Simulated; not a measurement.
**Geometry relaxation, with input and output: W₃S₆O (part 1 of 3)**

The run: geometry relaxation of W₃S₆O (slab, 10 atoms in the cell). Method and program: DFT PBE+D3(BJ), scalar-relativistic, plane waves, PAW, spin-polarised.

The structure derives from an entry of the Crystallography Open Database. The input holds or restrains some coordinates. Forces given for the steps count only the free coordinates. It belongs to a series of runs on one base structure; here: O put at a top S site.

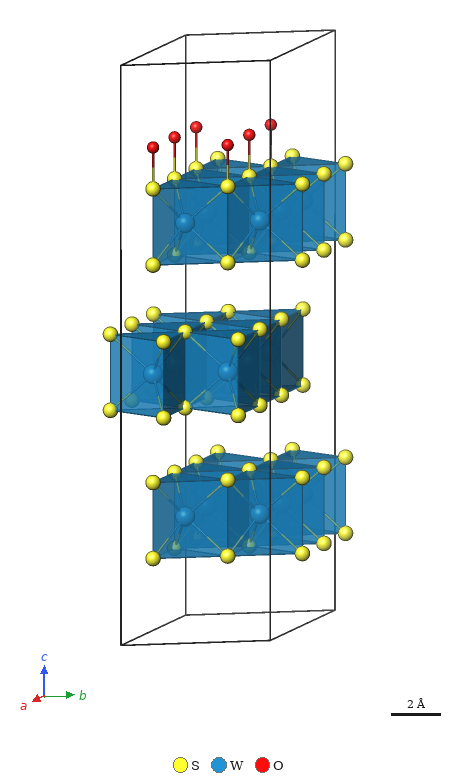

*The input geometry (polyhedral view of the 3 × 2 repeat of the cell, with the vacuum cut short, seen slightly off an axis; polyhedra are completed across the faces of the cell). An atom can appear more than once, as a periodic image.*

Input:
```yaml
crystal:
  lattice:
    - [3.154206188, 0.0, 0.0]
    - [-1.577103094, 2.7316226876, 0.0]
    - [0.0, 0.0, 34.2893067874]
  atoms:
    - { symbol: S, position: [0.6666666667, 0.3333333333, 0.2478906923] }
    - { symbol: W, position: [0.3333333333, 0.6666666667, 0.2938145991] }
    - { symbol: S, position: [0.6666666667, 0.3333333333, 0.3397385057] }
    - { symbol: S, position: [0.3333333333, 0.6666666667, 0.4249124825] }
    - { symbol: W, position: [0.6666666667, 0.3333333333, 0.4708339981] }
    - { symbol: S, position: [0.3333333333, 0.6666666667, 0.5167554297] }
    - { symbol: S, position: [0.6666666667, 0.3333333333, 0.6024008738] }
    - { symbol: W, position: [0.3333333333, 0.6666666667, 0.6483617382] }
    - { symbol: S, position: [0.6666666667, 0.3333333333, 0.6943962525] }
    - { symbol: O, position: [0.6666666667, 0.3333333333, 0.7445576632], spin: 2.0 }
basis:
  ecutwfc: 420
kpoints:
  mp_grid: { grid: [9, 9, 1] }
hamiltonian:
  xc: pbe
  dispersion: d3bj
scf:
  occupations: { method: gaussian, width: 0.05 }
output:
  forces: true
  eigenvalues: true
  populations: true
magnetization:
  spin_polarized: true
relax:
  adjacent_minimum: "off"
  f_tol: 0.03
  max_steps: 70
  constraints: [{ sites: [0, 1, 2, 3] }]
efield:
  axis: 3
  dipole_correction: true
  ramp_width: 0.04
```

Hardware: 2 threads of AMD EPYC (Zen 5), 32 GiB of memory available, shared host.

Command:
```bash
dft run input.yaml --threads 2 --pin off --max-ram 5120MiB --backend cpu --events-out ev --progress --plain --runs-dir out
```

Log:
```
Engine: dft, x86_64-unknown-linux-gnu
Pseudopotentials: kind: paw
Pseudopotential: S, paw, valence charge 6, recommended cutoff 420 eV (normal), S.paw
Pseudopotential: W, paw, valence charge 14, recommended cutoff 420 eV (normal), W.paw
Pseudopotential: O, paw, valence charge 6, recommended cutoff 420 eV (normal), O.paw
Functional definition: PBE
  parameter kappa = 0.804
  parameter beta = 0.06672455060314922
  exchange = pbe_x(kappa = kappa, mu = beta*pi^2/3)
  correlation = pbe_c(beta = beta)
Crystal: 10 atoms, lattice volume = 295.440 Å³
Basis set: ecut = 420 eV, 5731 PW (Γ), exchange–correlation on 48×48×480 points (8 copies of the dense FFT grid, shifted against one another)
Bands: 53, of which v1, the nominal top of the filled ones, is band 42 counted from 1 (41 counted from 0)
Symmetry: 6 space group operations
k-points: 12 of 81 (time reversal used)
Non-local potential: S, projectors of the file, l = 0: 2, l = 1: 2, l = 2: 2
Non-local potential: W, projectors of the file, l = 0: 3, l = 1: 2, l = 2: 2, l = 3: 1
Non-local potential: O, projectors of the file, l = 0: 2, l = 1: 2, l = 2: 1
PAW form: soft (Blöchl's): semilocal exchange-correlation on the pseudo side does not see the compensation charge
PAW one-centre angular grid: S, 110 points (default); XC on 64 Gauss nodes
PAW one-centre angular grid: W, 590 points (default); XC on 64 Gauss nodes
PAW one-centre angular grid: O, 110 points (default); XC on 64 Gauss nodes
Starting moments: Σ|m| = 2 μB on 1 of 10 sites
Initial wavefunctions: pseudopotential atomic-orbital guess
Functional: x = pbe(κ = 0.804, μ = 0.2195149727645171), c = pbe(β = 0.06672455060314922)
SCF iter   1: F=—  HF=-37140.568070 eV  |F-HF|=—  |Δ(HF+E_count)|=         —  Δρ=3.80e-2 (↑2.66e-2 ↓3.80e-2)  dr2=5.73e0  dr2_m=1.66e0  M=0.182 μB ∫|m|=0.775 μB  β_m=0.33  ethr=3.10e-3  p=-0.000 e·Å  D=-2.25e-7 V/Å  ΔV_dip=0.00 eV  dr2_dipole=8.01e-2  V_vac-E_F(+/−)=5.61/5.61 eV  ⟨swp⟩=8.8  Hψ=6056  notcnv=0
Mixer restart at iter 1: flushing history
efield: sawtooth ramp at fractional position 0.9762 (placed from the atoms, in the widest stretch of the axis that holds none; the zero of the levels goes with the place), width 0.0400; the density the first Hamiltonian is built on has a dipole p = -0.000 e·Å; the dipole correction subtracts the counter field D = -2.25e-7 V/Å, which shifts the + side's vacuum level by +0.00 eV against the − side's; the planar-averaged density in the ramp window peaks in size at 8.1e-7 e/Å³
preconditioner: auto → Resta (q_TF=auto, 2.212 Å⁻¹)  ε∞=4.4  [insulator: Δε(μ)=0.077 eV  Ē_g=9.087 eV  σ=0.050 eV  W_gap=0.68  n_scr=24 (ndim 8)  ℏωp=16.7 eV  f_vac=0.424  D(μ)=1.49/eV (n_scr^D=10)  ε∞_Penn≈4.4  vacuum switching on, ρ_ref=6.0e-3 e/Å³]
spin=Collinear: Resta preconditioning applied to the charge; magnetization (m = ρ↑ − ρ↓) channel mixes plain (no charge-response kernel on spin).
SCF iter   2: F=—  HF=-37141.179675 eV  |F-HF|=—  |Δ(HF+E_count)|=   6.12e-1  Δρ=2.60e-2 (↑2.14e-2 ↓2.60e-2)  dr2=2.36e0  dr2_m=1.02e0  M=0.040 μB ∫|m|=0.684 μB  β_m=0.59  ethr=3.10e-3  p=-0.038 e·Å  D=-2.35e-2 V/Å  ΔV_dip=0.80 eV  dr2_dipole=9.60e-2  V_vac-E_F(+/−)=6.38/5.58 eV  ⟨swp⟩=2.8  Hψ=2295  notcnv=0  defer=69
preconditioner: auto → LDOS  [metal: Δε(μ)=0.044 eV  Ē_g=8.950 eV  σ=0.050 eV  W_gap=0.46  n_scr=24 (ndim 8)  ℏωp=16.7 eV  f_vac=0.424  D(μ)=1.38/eV (n_scr^D=10)]
spin=Collinear: LDOS preconditioning applied to the charge; magnetization (m = ρ↑ − ρ↓) channel mixes plain (no charge-response kernel on spin).
density mixer auto → msr1: a metal under ldos (density of states about μ 0.37 of a free-electron gas's, 24 screened modes)
SCF iter   3: F=—  HF=-37142.463801 eV  |F-HF|=—  |Δ(HF+E_count)|=    1.28e0  Δρ=1.17e-2 (↑1.17e-2 ↓1.12e-2)  dr2=4.53e0  dr2_m=8.29e-2  M=0.000 μB ∫|m|=0.330 μB  β_m=0.45  ethr=2.81e-3  p=-0.217 e·Å  D=-1.33e-1 V/Å  ΔV_dip=4.56 eV  dr2_dipole=4.09e-2  V_vac-E_F(+/−)=8.12/3.56 eV  ⟨swp⟩=3.3  Hψ=2372  notcnv=0  defer=67
SCF iter   4: F=—  HF=-37141.862881 eV  |F-HF|=—  |Δ(HF+E_count)|=   6.01e-1  Δρ=6.04e-3 (↑6.04e-3 ↓4.93e-3)  dr2=1.09e0  dr2_m=4.14e-2  M=0.000 μB ∫|m|=0.263 μB  β_m=0.40  ethr=2.81e-3  p=-0.142 e·Å  D=-8.71e-2 V/Å  ΔV_dip=2.99 eV  dr2_dipole=2.86e-2  V_vac-E_F(+/−)=8.53/5.55 eV  ⟨swp⟩=3.4  Hψ=2270  notcnv=0  defer=87
SCF iter   5: F=—  HF=-37141.803967 eV  |F-HF|=—  |Δ(HF+E_count)|=   5.89e-2  Δρ=3.70e-3 (↑3.70e-3 ↓3.19e-3)  dr2=2.94e-1  dr2_m=2.25e-2  M=0.000 μB ∫|m|=0.203 μB  β_m=0.34  ethr=1.29e-3  p=-0.184 e·Å  D=-1.13e-1 V/Å  ΔV_dip=3.87 eV  dr2_dipole=9.49e-3  V_vac-E_F(+/−)=8.45/4.57 eV  ⟨swp⟩=3.4  Hψ=1966  notcnv=0  defer=87
SCF iter   6: F=—  HF=-37141.802054 eV  |F-HF|=—  |Δ(HF+E_count)|=         —  Δρ=2.57e-3 (↑2.31e-3 ↓2.57e-3)  dr2=1.14e-2  dr2_m=1.52e-2  M=0.000 μB ∫|m|=0.119 μB  β_m=0.34  ethr=3.50e-4  p=-0.175 e·Å  D=-1.07e-1 V/Å  ΔV_dip=3.68 eV  dr2_dipole=1.61e-3  V_vac-E_F(+/−)=8.44/4.75 eV  ⟨swp⟩=3.2  Hψ=2201  notcnv=0  defer=72
SCF iter   7: F=—  HF=-37141.804595 eV  |F-HF|=—  |Δ(HF+E_count)|=   2.54e-3  Δρ=1.70e-3 (↑1.24e-3 ↓1.70e-3)  dr2=2.37e-3  dr2_m=5.12e-3  M=0.000 μB ∫|m|=0.081 μB  β_m=0.54  ethr=1.36e-5  p=-0.177 e·Å  D=-1.08e-1 V/Å  ΔV_dip=3.71 eV  dr2_dipole=1.25e-4  V_vac-E_F(+/−)=8.42/4.71 eV  ⟨swp⟩=2.3  Hψ=2101  notcnv=0  defer=72
SCF iter   8: F=—  HF=-37141.811926 eV  |F-HF|=—  |Δ(HF+E_count)|=   7.33e-3  Δρ=9.51e-4 (↑9.51e-4 ↓9.14e-4)  dr2=5.32e-2  dr2_m=1.28e-3  M=0.000 μB ∫|m|=0.044 μB  β_m=0.39  ethr=2.82e-6  p=-0.184 e·Å  D=-1.13e-1 V/Å  ΔV_dip=3.87 eV  dr2_dipole=8.87e-4  V_vac-E_F(+/−)=8.38/4.51 eV  ⟨swp⟩=3.0  Hψ=2657  notcnv=0  defer=72  recentre
SCF iter   9: F=—  HF=-37141.807932 eV  |F-HF|=—  |Δ(HF+E_count)|=   3.99e-3  Δρ=5.98e-4 (↑5.98e-4 ↓4.13e-4)  dr2=5.40e-3  dr2_m=4.80e-4  M=0.000 μB ∫|m|=0.030 μB  β_m=0.32  ethr=2.82e-6  p=-0.173 e·Å  D=-1.06e-1 V/Å  ΔV_dip=3.63 eV  dr2_dipole=8.58e-4  V_vac-E_F(+/−)=8.36/4.73 eV  ⟨swp⟩=3.0  Hψ=2606  notcnv=0  defer=72
SCF iter  10: F=—  HF=-37141.808109 eV  |F-HF|=—  |Δ(HF+E_count)|=   1.77e-4  Δρ=2.01e-4 (↑2.01e-4 ↓1.63e-4)  dr2=1.37e-4  dr2_m=5.27e-5  M=0.000 μB ∫|m|=0.012 μB  β_m=0.38  ethr=2.82e-6  p=-0.175 e·Å  D=-1.07e-1 V/Å  ΔV_dip=3.68 eV  dr2_dipole=6.39e-6  V_vac-E_F(+/−)=8.31/4.64 eV  ⟨swp⟩=2.2  Hψ=1964  notcnv=0  defer=72
SCF iter  11: F=—  HF=-37141.808162 eV  |F-HF|=—  |Δ(HF+E_count)|=   5.32e-5  Δρ=1.12e-4 (↑1.12e-4 ↓8.68e-5)  dr2=6.89e-5  dr2_m=1.29e-5  M=0.000 μB ∫|m|=0.006 μB  β_m=0.42  ethr=1.64e-7  p=-0.175 e·Å  D=-1.07e-1 V/Å  ΔV_dip=3.68 eV  dr2_dipole=4.79e-7  V_vac-E_F(+/−)=8.32/4.64 eV  ⟨swp⟩=3.1  Hψ=2317  notcnv=0  defer=70
SCF iter  12: F=—  HF=-37141.808196 eV  |F-HF|=—  |Δ(HF+E_count)|=   3.40e-5  Δρ=7.22e-5 (↑7.22e-5 ↓5.17e-5)  dr2=3.37e-5  dr2_m=4.52e-6  M=0.000 μB ∫|m|=0.004 μB  β_m=0.43  ethr=8.20e-8  p=-0.175 e·Å  D=-1.07e-1 V/Å  ΔV_dip=3.68 eV  dr2_dipole=4.13e-7  V_vac-E_F(+/−)=8.32/4.64 eV  ⟨swp⟩=2.0  Hψ=1936  notcnv=0  defer=70
SCF iter  13: F=—  HF=-37141.808211 eV  |F-HF|=—  |Δ(HF+E_count)|=   1.46e-5  Δρ=4.28e-5 (↑4.28e-5 ↓3.42e-5)  dr2=2.73e-5  dr2_m=1.44e-6  M=0.000 μB ∫|m|=0.002 μB  β_m=0.34  ethr=4.01e-8  p=-0.175 e·Å  D=-1.07e-1 V/Å  ΔV_dip=3.68 eV  dr2_dipole=1.97e-7  V_vac-E_F(+/−)=8.32/4.64 eV  ⟨swp⟩=2.1  Hψ=1851  notcnv=0  defer=70
SCF iter  14: F=—  HF=-37141.808212 eV  |F-HF|=—  |Δ(HF+E_count)|=   1.41e-6  Δρ=2.01e-5 (↑2.01e-5 ↓1.65e-5)  dr2=1.00e-5  dr2_m=4.31e-7  M=0.000 μB ∫|m|=0.001 μB  β_m=0.28  ethr=3.25e-8  p=-0.175 e·Å  D=-1.07e-1 V/Å  ΔV_dip=3.69 eV  dr2_dipole=1.31e-6  V_vac-E_F(+/−)=8.33/4.64 eV  ⟨swp⟩=2.0  Hψ=1674  notcnv=0  defer=70
SCF iter  15: F=—  HF=-37141.808212 eV  |F-HF|=—  |Δ(HF+E_count)|=   4.04e-9  Δρ=1.57e-5 (↑1.57e-5 ↓1.51e-5)  dr2=2.59e-6  dr2_m=3.17e-7  M=0.000 μB ∫|m|=0.001 μB  β_m=0.26  ethr=1.19e-8  p=-0.175 e·Å  D=-1.07e-1 V/Å  ΔV_dip=3.68 eV  dr2_dipole=1.55e-8  V_vac-E_F(+/−)=8.33/4.65 eV  ⟨swp⟩=2.1  Hψ=1740  notcnv=0  defer=70
SCF iter  16: F=—  HF=-37141.808213 eV  |F-HF|=—  |Δ(HF+E_count)|=   6.84e-7  Δρ=7.32e-6 (↑7.29e-6 ↓7.32e-6)  dr2=4.84e-7  dr2_m=7.37e-8  M=0.000 μB ∫|m|=0.000 μB  β_m=0.28  ethr=3.09e-9  p=-0.175 e·Å  D=-1.07e-1 V/Å  ΔV_dip=3.68 eV  dr2_dipole=7.64e-9  V_vac-E_F(+/−)=8.33/4.65 eV  ⟨swp⟩=2.1  Hψ=1834  notcnv=0  defer=70
SCF iter  17: F=—  HF=-37141.808213 eV  |F-HF|=—  |Δ(HF+E_count)|=   1.45e-7  Δρ=4.16e-6 (↑4.05e-6 ↓4.16e-6)  dr2=2.40e-7  dr2_m=2.69e-8  M=0.000 μB ∫|m|=0.000 μB  β_m=0.27  ethr=5.77e-10  p=-0.175 e·Å  D=-1.07e-1 V/Å  ΔV_dip=3.68 eV  dr2_dipole=1.32e-11  V_vac-E_F(+/−)=8.33/4.65 eV  ⟨swp⟩=10.5  Hψ=5049  notcnv=0
SCF iter  18: F=-37141.808213 eV  HF=-37141.808213 eV  |F-HF|=7.62e-8  |Δ(HF+E_count)|=   5.64e-8  Δρ=2.64e-6 (↑2.64e-6 ↓2.62e-6)  dr2=4.44e-8  dr2_m=1.04e-8  M=0.000 μB ∫|m|=0.000 μB  ethr=2.86e-10  p=-0.175 e·Å  D=-1.07e-1 V/Å  ΔV_dip=3.68 eV  dr2_dipole=1.08e-8  V_vac-E_F(+/−)=8.33/4.65 eV  ⟨swp⟩=2.0  Hψ=1702  notcnv=0
WARN: the starting moments were not kept: the SCF closed with an absolute magnetisation of 2.4e-4 μB, where they sum to 2 μB in size (1 site). That is at most 0.1 of that sum. Measured as dr2_m measures the in/out step, that magnetisation stands 6.5e-9 eV from none, at or under the dr2_threshold of 2.3e-5 eV: it is no larger than a step whose dr2_m would equal this threshold. The system may hold no moment; this SCF shows only that its start led to no more than that. To try another start: raise the starting moments (crystal.atoms[].spin, magnetization.per_species, magnetization.initial_magnetization, or on a non-collinear deck that types none of these the spinor_matrix: blocks that start its atoms; where the total moment is fixed, keep their sum and leave initial_magnetization as it is; typed ones take the place of any that the run laid by itself, positive ones on a crystal's lanthanoids without a Hubbard term where scf.initial_density.shell_occupations: [] is typed) or, if the notice of its spin-set hold's release reads "site moments contracting" or "site moments show no strong build", lengthen the hold (scf.mixing.spin_hold: { on: { confirm: 4 } }). Each may lead to a state that holds a moment. A second SCF, from the converged charge density, with the starting moments and any scf.initial_density.shell_occupations laid on it anew, would have followed, and was not run: the deck does not ask for one (magnetization.retry_lost_moments is false, the default). To let it run, set magnetization.retry_lost_moments: true and run the deck again, where that key's refused combinations let it; where memory then withholds it, that run's warning says so.
SCF 1 converged in 18 iterations: F = -37141.808213 eV  dr2 = 4.44e-8
  greatest PAW one-centre occupation: 1.000 electrons in one spin orbital (limit 2), on the W atom at site 1 (counted from 0), in its partial waves of l = 0
relax step   1: F+E_penalty+E_count = -37141.80821298 eV  Δ(F+E_penalty+E_count) = +0.000e0 eV  max|allowed force component| = 6.275e0 eV/Å  Δτ_max = 0.0000 Å  (18 SCF iters, dr2 threshold 2.25e-5 eV, accepted)
Initial density: handed on by an earlier stage of this run
Starting moments: Σ|m| = 2 μB on 1 of 10 sites; this step starts from the density that it was given
Initial wavefunctions: those handed on with the density
iter 1 solved again at ethr=2.00e-4 eV; its pass at ethr=3.10e-3 eV (dr2=1.68e-1 eV) is discarded
```

The PBE+D3(BJ) relaxation behind this (10 atoms in its input) took 74 s of wall time on 2 threads of AMD EPYC 9R45 (Zen 5). The machine was shared, so the time is rough. The program was a development build.
